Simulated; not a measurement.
# CHAl (triplet): trial inputs and their diagnosis at distance Al1–C2 = 1.727 Å

2 inputs are run for CHAl (triplet) as typed; the log has to tell whether the result can be used and what must change.

Method: the settings change from run to run; program: unnamed code, Gaussian basis.

18 further runs of the same task are left out: 14 that didn't finish, 4 set aside as unsound or not needed.

### Step 1. The system

The geometry derives from a PBE0/def2-TZVP stationary point (not a proven minimum). One bond is set to the value named and the two fragments are kept rigid.

3 atoms, charge 0, spin multiplicity 3.

Atoms are counted from 1 here; the program's logs count them from 0.

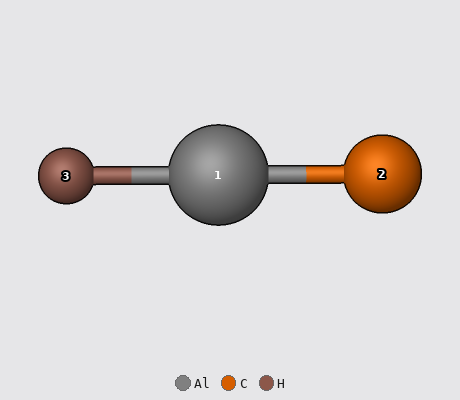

The structure; aluminium grey, carbon orange, hydrogen brown; atoms are numbered from 1 in the order of the file.

Coordinates:

| atom | x (Å) | y (Å) | z (Å) |
| --- | --- | --- | --- |
| Al1 | 0.0000 | 0.0000 | 0.0420 |
| C2 | 0.0000 | 0.0000 | -1.6850 |
| H3 | 0.0000 | 0.0000 | 1.6429 |

### Step 2. Attempt 1

Contents of in.yaml:

```yaml
crystal:
  periodic: [false, false, false]
  atoms:
    - {symbol: Al, position_ang: [0.000000, 0.000000, 0.042033]}
    - {symbol: C, position_ang: [0.000000, 0.000000, -1.684967]}
    - {symbol: H, position_ang: [0.000000, 0.000000, 1.642933]}
basis:
  gaussian: {orbitals: def2-TZVP}
magnetization: {spin_polarized: false, initial_magnetization: 2}
correlation: {method: ccsd(t), electrons: outside_noble_gas}
output: {forces: true}
```

On the command line:

```console
$ dft run in.yaml --threads 1 --pin off --events-out ev --progress --plain --max-ram 2393MiB
```

The log of the run:

```text
Error: YAML parse error: error: line 10 column 23: unknown variant `ccsd(t)`, expected one of mp2, rpa, ccsd, ccsd_t, bccd, bccd_t, ccsdt, ccsdt_q, ccsdt_q_b, ccsdtq, fci, sc_nevpt2, fic_nevpt4_sd, fic_mrcisd_q, fic_mrcisd_q_relaxed
  --> <input>:10:23
   |
 8 |   gaussian: {orbitals: def2-TZVP}
 9 | magnetization: {spin_polarized: false, initial_magnetization: 2}
10 | correlation: {method: ccsd(t), electrons: outside_noble_gas}
   |                       ^ unknown variant `ccsd(t)`, expected one of mp2, rpa, ccsd, ccsd_t, bccd, bccd_t, ccsdt, ccsdt_q, ccsdt_q_b, ccsdtq, fci, sc_nevpt2, fic_nevpt4_sd, fic_mrcisd_q, fic_mrcisd_q_relaxed
11 | output: {forces: true}
   |
```

Wall time 0.03 s (1 thread of Arm Neoverse V2, shared host).

What is wrong: The run was refused. The method's name isn't one that the program knows. To mend it, name one from the list in the message.

### Step 3. Attempt 2

Contents of in.yaml:

```yaml
crystal:
  periodic: [false, false, false]
  atoms:
    - {symbol: Al, position_ang: [0.300000, 0.050000, -1.384967]}
    - {symbol: C, position_ang: [0.000000, 0.000000, -1.684967]}
    - {symbol: H, position_ang: [0.000000, 0.000000, 1.642933]}
basis:
  gaussian: {orbitals: aug-cc-pVDZ}
magnetization: {spin_polarized: true, initial_magnetization: 2}
hamiltonian: {xc: hf}
output: {forces: true, orbitals: {seedname: orbitals}}
```

The command is unchanged.

The log of the run (excerpt; [...] marks lines left out):

```text
Functional definition: HF
  name "HF"
  cite "Fock, Z. Phys. 61, 126 (1930) doi:10.1007/BF01340294"
  parent pbe
[...]
600 factors; integrals over basis functions are off by at most 2.8e-4 eV
[...]
a density is far from that of the atoms, so the factors are made again for it
635 factors; integrals over basis functions are off by at most 2.8e-4 eV
[...]
mean field -7220.76422787 eV, -265.3581909646 hartree, gradient 1.2e-5 eV, S^2 2.036542; 0 other end points of the search recorded, 0 dependent functions left out
[...]
reference -7220.76422787 eV, -265.3581909646 hartree; 11, 9 occupied and 48, 50 virtual orbitals, 635 factors
Total energy: -7220.76422787 eV, -265.3581909646 hartree
Atom 0 at     0.300000     0.050000    -1.384967 Å, force  1802.582489   300.430415  1802.037840 eV/Å
Atom 1 at     0.000000     0.000000    -1.684967 Å, force -1802.533391  -300.422232 -1802.317653 eV/Å
Atom 2 at     0.000000     0.000000     1.642933 Å, force    -0.049098    -0.008183     0.279813 eV/Å
Dipole moment:     0.234028     0.039005     0.270896 e Å
```

It took 1.2 s on 1 thread of Arm Neoverse V2, shared host.

What is wrong: The run converged, which proves nothing about the input. One atom lies on top of another. The shortest distance is 0.43 Å, against 1.60 Å in the geometry of step 1. Its energy belongs to another geometry. Cure: restore its position.

### Step 4. Summary

| attempt | level | ended | cause | time |
| --- | --- | --- | --- | --- |
| 1 | 'ccsd(t)'/def2-TZVP | refused | the method's name isn't one that the program knows | 0.03 s |
| 2 | HF/aug-cc-pVDZ | converged | one atom lies on top of another | 1.2 s |

1 refused, 1 converged. The input that converges on a wrong geometry or spin is the dangerous one: no error points at it, so geometry and ⟨S²⟩ have to be checked.
